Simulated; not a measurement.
# SiGe: energy landscapes, part 2 of 3

This session takes SiGe and sets out to disturb the structure and relax it again and break the symmetry and see whether a relaxation comes back.

DFT PBEsol, scalar-relativistic, plane waves, PAW. Earlier steps stand in the parts before.

## Step 5: Relaxing from there

Contents of input.yaml:

```yaml
crystal:
  lattice:
    - [3.9005969052, 0.0, 0.0]
    - [-1.9502984526, 3.3780160099, 0.0]
    - [0.0, 0.0, 6.4433927746]
  atoms:
    - { symbol: Si, position: [0.6616949706, 0.3502461793, 0.8763853081] }
    - { symbol: Si, position: [0.3171005694, 0.6633214152, 0.3834903791] }
    - { symbol: Ge, position: [0.6743169201, 0.309324431, 0.4896700344] }
    - { symbol: Ge, position: [0.3468875399, 0.6771079745, 0.0004522784] }
basis:
  ecutwfc: 420
kpoints:
  mp_grid: { grid: [6, 6, 4] }
hamiltonian:
  xc: pbesol
scf:
  occupations: { method: gaussian, width: 0.03 }
output:
  forces: true
  stress: true
  eigenvalues: true
relax:
  adjacent_minimum: "off"
  f_tol: 0.01
  max_steps: 80
  cell: { stress_tol: 0.1 }
```

Run with:

```console
$ dft run input.yaml --threads 1 --pin off --max-ram 2560MiB --backend cpu --events-out ev --progress --plain --runs-dir out
```

What it wrote:

```text
Warning: RAYON_NUM_THREADS=1 ignored (pool sized by the plan → 1); use --threads N
Engine: dft, x86_64-unknown-linux-gnu
Pseudopotentials: kind: paw
Pseudopotential: Si, paw, valence charge 4, recommended cutoff 420 eV (normal), Si.paw
Pseudopotential: Ge, paw, valence charge 14, recommended cutoff 420 eV (normal), Ge.paw
Functional definition: PBEsol
  exchange = pbesol_x
  correlation = pbesol_c
Crystal: 4 atoms, lattice volume = 84.900 Å³
Basis set: ecut = 420 eV, 1677 PW (Γ), exchange–correlation on 54×54×90 points (8 copies of the dense FFT grid, shifted against one another)
Bands: 22, of which v1, the nominal top of the filled ones, is band 18 counted from 1 (17 counted from 0)
Symmetry: 1 space group operations
Space group: P1 (ITA 1), of the structure as read, at distance tolerance 4.4e-5 Å
k-points: 76 of 144 (time reversal used)
Non-local potential: Si, projectors of the file, l = 0: 2, l = 1: 2, l = 2: 2
Non-local potential: Ge, projectors of the file, l = 0: 2, l = 1: 2, l = 2: 3, l = 3: 1
PAW form: soft (Blöchl's): semilocal exchange-correlation on the pseudo side does not see the compensation charge
PAW frozen core: Si, regenerated for the run's functional, and the local potential with it (the file was generated under x = pbe(κ = 0.804, μ = 0.2195149727645171), c = pbe(β = 0.06672455060314922))
PAW frozen core: Ge, regenerated for the run's functional, and the local potential with it (the file was generated under x = pbe(κ = 0.804, μ = 0.2195149727645171), c = pbe(β = 0.06672455060314922))
PAW one-centre angular grid: Si, 110 points (default); XC on 64 Gauss nodes
PAW one-centre angular grid: Ge, 590 points (default); XC on 64 Gauss nodes
Initial density: superposition of atomic densities (neutral atoms: chi_scale 0, normalization atom), corrected by the library's trained network
Initial wavefunctions: pseudopotential atomic-orbital guess
Functional: x = pbesol(κ = 0.804, μ = 0.12345679012345678), c = pbesol(β = 0.046)
SCF iter   1: F=—  HF=-9749.564570 eV  |F-HF|=—  |Δ(HF+E_count)|=         —  Δρ=2.52e-3  dr2=6.46e-3  ethr=1.77e-3  ⟨swp⟩=6.1  Hψ=8132  notcnv=0
preconditioner: auto → Resta (q_TF=auto, 2.365 Å⁻¹)  ε∞=5.0  [insulator: Δε(μ)=0.110 eV  Ē_g=8.017 eV  σ=0.030 eV  W_gap=0.99  n_scr=22 (ndim 8)  ℏωp=16.1 eV  f_vac=0.014  D(μ)=0.02/eV (n_scr^D=0)  ε∞_Penn≈5.0]
SCF iter   2: F=—  HF=-9749.561701 eV  |F-HF|=—  |Δ(HF+E_count)|=   2.87e-3  Δρ=1.54e-3  dr2=2.30e-3  ethr=1.79e-5  ⟨swp⟩=2.5  Hψ=3544  notcnv=0
SCF iter   3: F=—  HF=-9749.561382 eV  |F-HF|=—  |Δ(HF+E_count)|=   3.20e-4  Δρ=6.71e-4  dr2=1.64e-4  ethr=6.38e-6  ⟨swp⟩=2.0  Hψ=3046  notcnv=0
SCF iter   4: F=—  HF=-9749.561165 eV  |F-HF|=—  |Δ(HF+E_count)|=   2.17e-4  Δρ=2.69e-4  dr2=4.59e-5  ethr=4.55e-7  ⟨swp⟩=2.2  Hψ=2712  notcnv=0
SCF iter   5: F=—  HF=-9749.561179 eV  |F-HF|=—  |Δ(HF+E_count)|=   1.42e-5  Δρ=8.10e-5  dr2=5.65e-6  ethr=1.27e-7  ⟨swp⟩=2.1  Hψ=2962  notcnv=0
SCF iter   6: F=—  HF=-9749.561179 eV  |F-HF|=—  |Δ(HF+E_count)|=   4.63e-7  Δρ=2.28e-5  dr2=4.49e-7  ethr=1.57e-8  ⟨swp⟩=2.0  Hψ=3040  notcnv=0
SCF iter   7: F=—  HF=-9749.561179 eV  |F-HF|=—  |Δ(HF+E_count)|=   2.08e-7  Δρ=1.38e-5  dr2=1.05e-7  ethr=2.78e-10  ⟨swp⟩=5.4  Hψ=7617  notcnv=0
SCF iter   8: F=-9749.561179 eV  HF=-9749.561179 eV  |F-HF|=4.54e-9  |Δ(HF+E_count)|=   4.57e-8  Δρ=3.30e-6  dr2=6.95e-9  ethr=2.78e-10  ⟨swp⟩=4.0  Hψ=5542  notcnv=0
SCF 1 converged in 8 iterations: F = -9749.561179 eV  dr2 = 6.95e-9
relax step   1: F+E_penalty+E_count = -9749.56117895 eV  Δ(F+E_penalty+E_count) = +0.000e0 eV  max|allowed force component| = 1.598e0 eV/Å  Δτ_max = 0.0000 Å  P = +0.702 GPa  Ω = 84.900 Å³  (8 SCF iters, dr2 threshold 1.00e-7 eV, accepted)
Crystal: 4 atoms, lattice volume = 84.161 Å³
Initial density: handed on by an earlier stage of this run
Initial wavefunctions: those handed on with the density
iter 1 solved again at ethr=5.06e-5 eV; its pass at ethr=3.10e-3 eV (dr2=1.82e-2 eV) is discarded
SCF iter   1: F=—  HF=-9749.816788 eV  |F-HF|=—  |Δ(HF+E_count)|=         —  Δρ=6.36e-3  dr2=1.85e-2  ethr=5.06e-5  ⟨swp⟩=1.7  Hψ=10128  notcnv=0
preconditioner: auto → Resta (q_TF=auto, 2.368 Å⁻¹)  ε∞=5.0  [insulator: Δε(μ)=0.317 eV  Ē_g=8.097 eV  σ=0.030 eV  W_gap=1.00  n_scr=22 (ndim 8)  ℏωp=16.2 eV  f_vac=0.009  D(μ)=0.00/eV (n_scr^D=0)  ε∞_Penn≈5.0]
SCF iter   2: F=—  HF=-9749.814793 eV  |F-HF|=—  |Δ(HF+E_count)|=   2.00e-3  Δρ=3.53e-3  dr2=6.50e-3  ethr=5.06e-5  ⟨swp⟩=1.2  Hψ=1687  notcnv=0
SCF iter   3: F=—  HF=-9749.813807 eV  |F-HF|=—  |Δ(HF+E_count)|=   9.86e-4  Δρ=3.67e-4  dr2=1.33e-4  ethr=1.81e-5  ⟨swp⟩=2.2  Hψ=2401  notcnv=0
SCF iter   4: F=—  HF=-9749.813740 eV  |F-HF|=—  |Δ(HF+E_count)|=   6.70e-5  Δρ=2.01e-4  dr2=3.38e-5  ethr=3.68e-7  ⟨swp⟩=2.0  Hψ=3039  notcnv=0
SCF iter   5: F=—  HF=-9749.813741 eV  |F-HF|=—  |Δ(HF+E_count)|=   7.21e-7  Δρ=6.35e-5  dr2=5.32e-6  ethr=9.39e-8  ⟨swp⟩=2.9  Hψ=3017  notcnv=0
SCF iter   6: F=-9749.813743 eV  HF=-9749.813743 eV  |F-HF|=1.06e-7  |Δ(HF+E_count)|=   1.80e-6  Δρ=1.22e-5  dr2=2.03e-7  ethr=1.11e-9  ⟨swp⟩=4.2  Hψ=8124  notcnv=0
SCF 2 converged in 6 iterations: F = -9749.813743 eV  dr2 = 2.03e-7
relax step   2: F+E_penalty+E_count = -9749.81374285 eV  Δ(F+E_penalty+E_count) = -2.526e-1 eV  max|allowed force component| = 3.367e-1 eV/Å  Δτ_max = 0.1099 Å  P = +0.788 GPa  Ω = 84.161 Å³  energy of the carried Pulay correction = +1.210e-4 eV  (6 SCF iters, dr2 threshold 4.00e-7 eV, accepted)
Crystal: 4 atoms, lattice volume = 84.898 Å³
Basis set: ecut = 420 eV, 1685 PW (Γ), exchange–correlation on 54×54×90 points (8 copies of the dense FFT grid, shifted against one another)
iter 1 solved again at ethr=1.48e-5 eV; its pass at ethr=3.10e-3 eV (dr2=5.34e-3 eV) is discarded
SCF iter   1: F=—  HF=-9749.829132 eV  |F-HF|=—  |Δ(HF+E_count)|=         —  Δρ=2.66e-3  dr2=5.70e-3  ethr=1.48e-5  ⟨swp⟩=1.6  Hψ=10714  notcnv=0
preconditioner: auto → Resta (q_TF=auto, 2.365 Å⁻¹)  ε∞=5.0  [insulator: Δε(μ)=0.235 eV  Ē_g=8.056 eV  σ=0.030 eV  W_gap=1.00  n_scr=22 (ndim 8)  ℏωp=16.1 eV  f_vac=0.014  D(μ)=0.00/eV (n_scr^D=0)  ε∞_Penn≈5.0]
SCF iter   2: F=—  HF=-9749.827877 eV  |F-HF|=—  |Δ(HF+E_count)|=   1.25e-3  Δρ=1.51e-3  dr2=1.88e-3  ethr=1.48e-5  ⟨swp⟩=1.0  Hψ=1673  notcnv=0
SCF iter   3: F=—  HF=-9749.827330 eV  |F-HF|=—  |Δ(HF+E_count)|=   5.47e-4  Δρ=1.22e-4  dr2=1.18e-5  ethr=5.23e-6  ⟨swp⟩=2.0  Hψ=2273  notcnv=0
SCF iter   4: F=—  HF=-9749.827314 eV  |F-HF|=—  |Δ(HF+E_count)|=   1.59e-5  Δρ=3.01e-5  dr2=1.01e-6  ethr=3.27e-8  ⟨swp⟩=2.7  Hψ=2834  notcnv=0
SCF iter   5: F=-9749.827314 eV  HF=-9749.827314 eV  |F-HF|=3.50e-7  |Δ(HF+E_count)|=   3.52e-7  Δρ=1.39e-5  dr2=1.50e-7  ethr=1.11e-9  ⟨swp⟩=6.0  Hψ=8301  notcnv=0
SCF 3 converged in 5 iterations: F = -9749.827314 eV  dr2 = 1.50e-7
relax step   3: F+E_penalty+E_count = -9749.82731413 eV  Δ(F+E_penalty+E_count) = -1.357e-2 eV  max|allowed force component| = 8.986e-3 eV/Å  Δτ_max = 0.0208 Å  P = +0.042 GPa  Ω = 84.898 Å³  energy of the carried Pulay correction = +3.686e-7 eV  (5 SCF iters, dr2 threshold 4.00e-7 eV, accepted)
Crystal: 4 atoms, lattice volume = 84.939 Å³
iter 1 solved again at ethr=2.72e-6 eV; its pass at ethr=3.10e-3 eV (dr2=9.78e-4 eV) is discarded
SCF iter   1: F=—  HF=-9749.833587 eV  |F-HF|=—  |Δ(HF+E_count)|=         —  Δρ=1.03e-3  dr2=1.12e-3  ethr=2.72e-6  ⟨swp⟩=1.7  Hψ=9910  notcnv=0
preconditioner: auto → Resta (q_TF=auto, 2.365 Å⁻¹)  ε∞=5.0  [insulator: Δε(μ)=0.331 eV  Ē_g=8.057 eV  σ=0.030 eV  W_gap=1.00  n_scr=22 (ndim 8)  ℏωp=16.1 eV  f_vac=0.013  D(μ)=0.00/eV (n_scr^D=0)  ε∞_Penn≈5.0]
SCF iter   2: F=—  HF=-9749.833297 eV  |F-HF|=—  |Δ(HF+E_count)|=   2.90e-4  Δρ=5.85e-4  dr2=3.66e-4  ethr=2.72e-6  ⟨swp⟩=1.2  Hψ=1734  notcnv=0
SCF iter   3: F=—  HF=-9749.833147 eV  |F-HF|=—  |Δ(HF+E_count)|=   1.50e-4  Δρ=6.44e-5  dr2=2.94e-6  ethr=1.02e-6  ⟨swp⟩=2.0  Hψ=2272  notcnv=0
SCF iter   4: F=—  HF=-9749.833146 eV  |F-HF|=—  |Δ(HF+E_count)|=   1.00e-6  Δρ=3.12e-5  dr2=8.29e-7  ethr=1.11e-9  ⟨swp⟩=6.4  Hψ=8266  notcnv=0
SCF iter   5: F=-9749.833145 eV  HF=-9749.833145 eV  |F-HF|=8.60e-8  |Δ(HF+E_count)|=   1.68e-7  Δρ=1.31e-5  dr2=1.67e-7  ethr=1.11e-9  ⟨swp⟩=4.0  Hψ=5320  notcnv=0
SCF 4 converged in 5 iterations: F = -9749.833145 eV  dr2 = 1.67e-7
relax step   4: F+E_penalty+E_count = -9749.83314537 eV  Δ(F+E_penalty+E_count) = -5.831e-3 eV  max|allowed force component| = 1.570e-2 eV/Å  Δτ_max = 0.0071 Å  P = -0.025 GPa  Ω = 84.939 Å³  energy of the carried Pulay correction = -6.406e-6 eV  (5 SCF iters, dr2 threshold 4.00e-7 eV, accepted)
Crystal: 4 atoms, lattice volume = 84.919 Å³
Basis set: ecut = 420 eV, 1689 PW (Γ), exchange–correlation on 54×54×90 points (8 copies of the dense FFT grid, shifted against one another)
iter 1 solved again at ethr=2.68e-7 eV; its pass at ethr=3.10e-3 eV (dr2=9.65e-5 eV) is discarded
SCF iter   1: F=—  HF=-9749.833309 eV  |F-HF|=—  |Δ(HF+E_count)|=         —  Δρ=4.98e-4  dr2=1.06e-4  ethr=2.68e-7  ⟨swp⟩=2.1  Hψ=9605  notcnv=0
preconditioner: auto → Resta (q_TF=auto, 2.365 Å⁻¹)  ε∞=5.0  [insulator: Δε(μ)=0.338 eV  Ē_g=8.058 eV  σ=0.030 eV  W_gap=1.00  n_scr=22 (ndim 8)  ℏωp=16.1 eV  f_vac=0.012  D(μ)=0.00/eV (n_scr^D=0)  ε∞_Penn≈5.0]
SCF iter   2: F=—  HF=-9749.833298 eV  |F-HF|=—  |Δ(HF+E_count)|=   1.15e-5  Δρ=2.79e-4  dr2=3.52e-5  ethr=2.68e-7  ⟨swp⟩=1.0  Hψ=1672  notcnv=0
SCF iter   3: F=—  HF=-9749.833277 eV  |F-HF|=—  |Δ(HF+E_count)|=   2.06e-5  Δρ=1.60e-5  dr2=1.31e-7  ethr=9.79e-8  ⟨swp⟩=1.0  Hψ=1673  notcnv=0
SCF iter   4: F=-9749.833277 eV  HF=-9749.833277 eV  |F-HF|=1.92e-8  |Δ(HF+E_count)|=   6.99e-8  Δρ=7.93e-6  dr2=3.37e-8  ethr=1.14e-10  ⟨swp⟩=6.1  Hψ=7912  notcnv=0
SCF 5 converged in 4 iterations: F = -9749.833277 eV  dr2 = 3.37e-8
relax step   5: F+E_penalty+E_count = -9749.83327726 eV  Δ(F+E_penalty+E_count) = -1.319e-4 eV  max|allowed force component| = 5.505e-4 eV/Å  Δτ_max = 0.0056 Å  P = -0.001 GPa  Ω = 84.919 Å³  energy of the carried Pulay correction = -3.044e-6 eV  (4 SCF iters, dr2 threshold 4.10e-8 eV, accepted)
Initial wavefunctions: pseudopotential atomic-orbital guess (no wavefunctions were taken with the density)
iter 1 solved again at ethr=2.24e-7 eV; its pass at ethr=3.10e-3 eV (dr2=8.07e-5 eV) is discarded
SCF iter   1: F=—  HF=-9749.833256 eV  |F-HF|=—  |Δ(HF+E_count)|=         —  Δρ=8.78e-5  dr2=1.69e-7  ethr=2.24e-7  ⟨swp⟩=2.3  Hψ=11840  notcnv=0
SCF iter   2: F=—  HF=-9749.833274 eV  |F-HF|=—  |Δ(HF+E_count)|=   1.81e-5  Δρ=4.43e-5  dr2=4.63e-8  ethr=4.70e-10  ⟨swp⟩=2.0  Hψ=3029  notcnv=0
SCF iter   3: F=—  HF=-9749.833285 eV  |F-HF|=—  |Δ(HF+E_count)|=   1.08e-5  Δρ=1.13e-5  dr2=5.28e-9  ethr=1.28e-10  ⟨swp⟩=2.0  Hψ=2444  notcnv=0
SCF iter   4: F=—  HF=-9749.833286 eV  |F-HF|=—  |Δ(HF+E_count)|=   7.17e-7  Δρ=1.09e-6  dr2=3.49e-10  ethr=1.47e-11  ⟨swp⟩=2.4  Hψ=2712  notcnv=0
SCF iter   5: F=-9749.833286 eV  HF=-9749.833286 eV  |F-HF|=1.95e-10  |Δ(HF+E_count)|=   4.56e-9  Δρ=2.62e-7  dr2=3.63e-11  ethr=1.00e-12  ⟨swp⟩=4.1  Hψ=5424  notcnv=0
SCF 6 converged in 5 iterations: F = -9749.833286 eV  dr2 = 3.63e-11
relax step   6: F+E_penalty+E_count = -9749.83328578 eV  Δ(F+E_penalty+E_count) = -8.519e-6 eV  max|allowed force component| = 5.481e-4 eV/Å  Δτ_max = 0.0000 Å  P = -0.001 GPa  Ω = 84.919 Å³  stress off target by 6.15e-3 GPa  SCF on the basis re-selected at this cell (its energy is not comparable with the rows above)  (5 SCF iters)
basis re-selected at this cell: Δ(F+E_penalty+E_count) = -8.519e-6 eV, ΔP = +0.000 GPa vs the last step (what re-selecting the basis moved, of the pressure what is left beyond the Pulay correction that the steps carried, after the strain that the cell walked since its last selection, with what the two solves' SCF thresholds leave and, on support functions, any second-order correction that the steps lacked; it is no measure of the basis error at this ecutwfc). This SCF's stress stands 6.15e-3 GPa from its target on what of the cell is left free (relax.cell.stress_tol is 1.00e-1 GPa) and its largest allowed force component is 5.48e-4 eV/Å (relax.f_tol is 1.00e-2 eV/Å): within both
SCF converged after 5 iterations
Free energy (F): -9749.833286 eV
Harris-Foulkes:  -9749.833286 eV  (|F-HF|=1.95e-10)
Internal energy: -9749.833286 eV  (E = F + TS)
E sigma→0 (E₀):  -9749.833286 eV
Fermi energy:    7.814919 eV
--- Per-component energies (eV) ---
  E_band       = -305.241658
  E_kinetic    = 303.907413
  E_local      = -5302.053606  (includes V_loc(G=0)·N_el)
  E_nonlocal   = 893.387931
  E_hartree    = 2328.366339
  E_xc         = -259.373161
  E_vxc        = -223.287030  (∫ρ·V_xc dr)
  E_paw        = -4957.257572  (= ΣΔE_a)
  E_vpaw       = -633.929572  (= ΣTr[D̂ρ^β])
  E_aug_tail   = 0.000617  (compensation charges beyond the density's cutoff)
  E_ewald      = -2758.710241
  E_core_change = 1.898994  (= ΣΔE_core)
  E_smearing   = -0.000000  (= −TS)
  E_closure    = -0.000000  (closes the sum)
  Σ components = -9749.833286   (vs F -9749.833286, Δ=0.00e0)
--- Forces (eV/Å), atoms counted from 1 ---
  atom   1  Si     0.00005787    -0.00054029     0.00012199
  atom   2  Si    -0.00008658     0.00054811     0.00009785
  atom   3  Ge     0.00001028     0.00048551    -0.00010061
  atom   4  Ge     0.00001828    -0.00049327    -0.00011965
  max |Σ_I F_I| component: 4.09e-7 eV/Å
--- Stress (GPa, compression-positive) ---
       -0.000947       0.001368       0.001950
        0.001368       0.002085      -0.000946
        0.001950      -0.000946      -0.005146
  P = ⅓ Tr σ = -0.0013 GPa (-0.013 kbar)
--- Band table (eV; the first three rows and the last of 76) ---
  k-point 0: bands = ["-16.9178", "-16.9177", "-16.9126", "-16.9125", "-16.9095", "-16.9095", "-16.8877", "-16.8876", "-16.8839", "-16.8838", "-5.0243", "-2.8543", "0.1517", "6.0542", "6.0544", "7.3480", "7.6458", "7.6463", "8.0269", "9.1432", "9.6694", "9.6695"]
  k-point 1: bands = ["-16.9177", "-16.9177", "-16.9122", "-16.9121", "-16.9100", "-16.9100", "-16.8871", "-16.8871", "-16.8844", "-16.8844", "-4.8283", "-3.4210", "1.1068", "5.4555", "6.2169", "6.2171", "7.2869", "7.2873", "8.2329", "9.6743", "10.0133", "10.0134"]
  k-point 2: bands = ["-16.9177", "-16.9177", "-16.9111", "-16.9111", "-16.9111", "-16.9111", "-16.8857", "-16.8857", "-16.8857", "-16.8857", "-4.2592", "-4.2592", "3.0872", "3.0872", "6.6728", "6.6730", "6.6731", "6.6732", "8.8297", "8.8297", "10.7173", "10.7173"]
  k-point 75: bands = ["-16.9189", "-16.9189", "-16.9080", "-16.9080", "-16.9058", "-16.9058", "-16.8875", "-16.8875", "-16.8821", "-16.8821", "-2.2997", "-2.2996", "0.0364", "0.0365", "5.0530", "5.0534", "5.1212", "5.1212", "8.2673", "8.2675", "9.4216", "9.4221"]
--- Relaxed structure (5 steps of the walk, 5 accepted, 1 SCFs on fresh bases) ---
  F+E_penalty+E_count = -9749.83328578 eV   max|allowed force component| = 5.481e-4 eV/Å   (the final SCF, on the basis selected at the relaxed cell)
  cell:  # Å, volume = 84.9186 Å³
    - [3.9034081744182, -4.585619439959992e-5, -8.411856575750834e-5]
    - [-1.9517437998383718, 3.3804026336535737, 7.748982680362044e-5]
    - [-0.00013895538861989976, 6.758195048708176e-5, 6.435664873505781]
  atoms:
    - { symbol: Si, position: [0.6667523183815854, 0.3335393476428468, 0.8747021966715733] }
    - { symbol: Si, position: [0.3332439637164461, 0.6664636630744951, 0.3747024555398933] }
    - { symbol: Ge, position: [0.6665773829376366, 0.3331292088655048, 0.5002965557848135] }
    - { symbol: Ge, position: [0.33342633496433205, 0.6668677804171536, 0.00029679200371999587] }
```

Run time: 39 s. Hardware: 1 thread of Intel Xeon 6975P-C (Granite Rapids), shared host; peak memory 0.46 GiB.

The steps of the relaxation:

```
step  energy from step 1 (eV/cell)  largest force component (eV/Å)  pressure (GPa)  volume (Å³)
   1                        0.0000                          1.5978            0.70        84.90
   2                       -0.2526                          0.3367            0.79        84.16
   3                       -0.2661                          0.0090            0.04        84.90
   4                       -0.2720                          0.0157           -0.02        84.94
   5                       -0.2721                          0.0006            0.00        84.92
   6                       -0.2721                          0.0005            0.00        84.92
```

Step 1 is the start. Step 6 repeats the geometry before it on a plane-wave basis chosen anew for that cell, so its energy need not be comparable with the rows above.

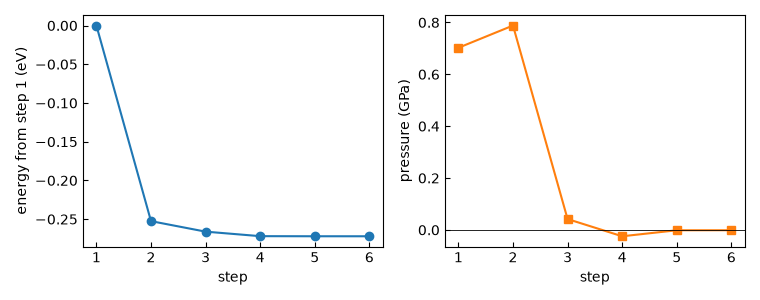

Energy and pressure along the relaxation.

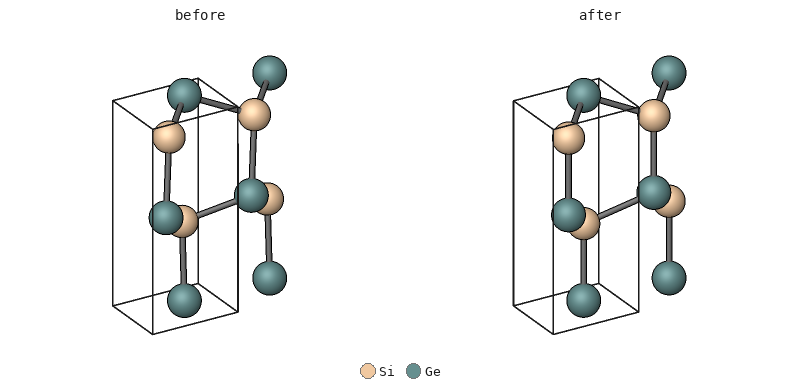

Before and after, at one scale.

|  | before | after | change |
| --- | --- | --- | --- |
| a (Å) | 3.901 | 3.903 | +0.1 % |
| b (Å) | 3.901 | 3.903 | +0.1 % |
| c (Å) | 6.443 | 6.436 | -0.1 % |
| volume (Å³/atom) | 21.22 | 21.23 | 0.0 % |
| shortest distance (Å) | 2.280 | 2.394 | +5.0 % |
| space group (0.01 Å) | P1 | P6_3mc | changed |

## Step 6: The disturbance

Atom 2 moved 1.20 Å. Displacements in the unstrained cell, with the mean shift removed:

| atom | ux (Å) | uy (Å) | uz (Å) |
| --- | --- | --- | --- |
| Si1 | 0.064 | 0.276 | -0.098 |
| Si2 | -0.191 | -0.829 | 0.293 |
| Ge3 | 0.064 | 0.276 | -0.098 |
| Ge4 | 0.064 | 0.276 | -0.098 |

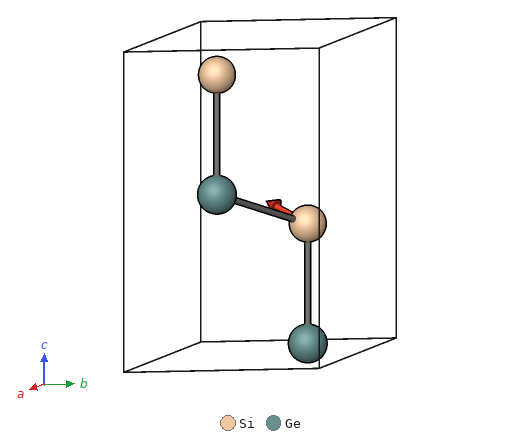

The displacements as arrows, enlarged. Each atom of the cell is drawn once.

## Step 7: Single point of the disturbed structure

Contents of input.yaml:

```yaml
crystal:
  lattice:
    - [3.9005969052, 0.0, 0.0]
    - [-1.9502984526, 3.3780160099, 0.0]
    - [0.0, 0.0, 6.4433927746]
  atoms:
    - { symbol: Si, position: [0.7239273341, 0.4151590132, 0.859393903] }
    - { symbol: Si, position: [0.161551331, 0.421189627, 0.4200036609] }
    - { symbol: Ge, position: [0.7239273341, 0.4151590132, 0.485300218] }
    - { symbol: Ge, position: [0.3905940008, 0.7484923466, -0.014699782] }
basis:
  ecutwfc: 420
kpoints:
  mp_grid: { grid: [6, 6, 4] }
hamiltonian:
  xc: pbesol
scf:
  occupations: { method: gaussian, width: 0.03 }
output:
  forces: true
  stress: true
  eigenvalues: true
```

Run with:

```console
$ dft run input.yaml --threads 1 --pin off --max-ram 2560MiB --backend cpu --events-out ev --progress --plain --runs-dir out
```

What it wrote, shortened:

```text
Warning: RAYON_NUM_THREADS=1 ignored (pool sized by the plan → 1); use --threads N
[...]
Pseudopotentials: kind: paw
Pseudopotential: Si, paw, valence charge 4, recommended cutoff 420 eV (normal), Si.paw
Pseudopotential: Ge, paw, valence charge 14, recommended cutoff 420 eV (normal), Ge.paw
Functional definition: PBEsol
[...]
Crystal: 4 atoms, lattice volume = 84.900 Å³
[...]
  atom   1  Si     0.05012561     0.05995956     0.48020159
  atom   2  Si    15.70194053     0.87088195    -6.12482940
  atom   3  Ge   -15.63729920    -0.32529605     4.79369491
  atom   4  Ge    -0.11472099    -0.60557489     0.85088639
[...]
--- Stress (GPa, compression-positive) ---
       55.402627       0.498863     -11.447778
        0.498862      -1.630268       2.554287
      -11.447777       2.554287       1.044498
  P = ⅓ Tr σ = 18.2723 GPa (182.723 kbar)
--- Band table (eV; the first three rows and the last of 76) ---
[... band rows left out ...]
[...]
```

Wall time 6 s (1 thread of Intel Xeon 6975P-C (Granite Rapids), shared host); peak memory 0.42 GiB.

(Part 2 of 3 ends here.)
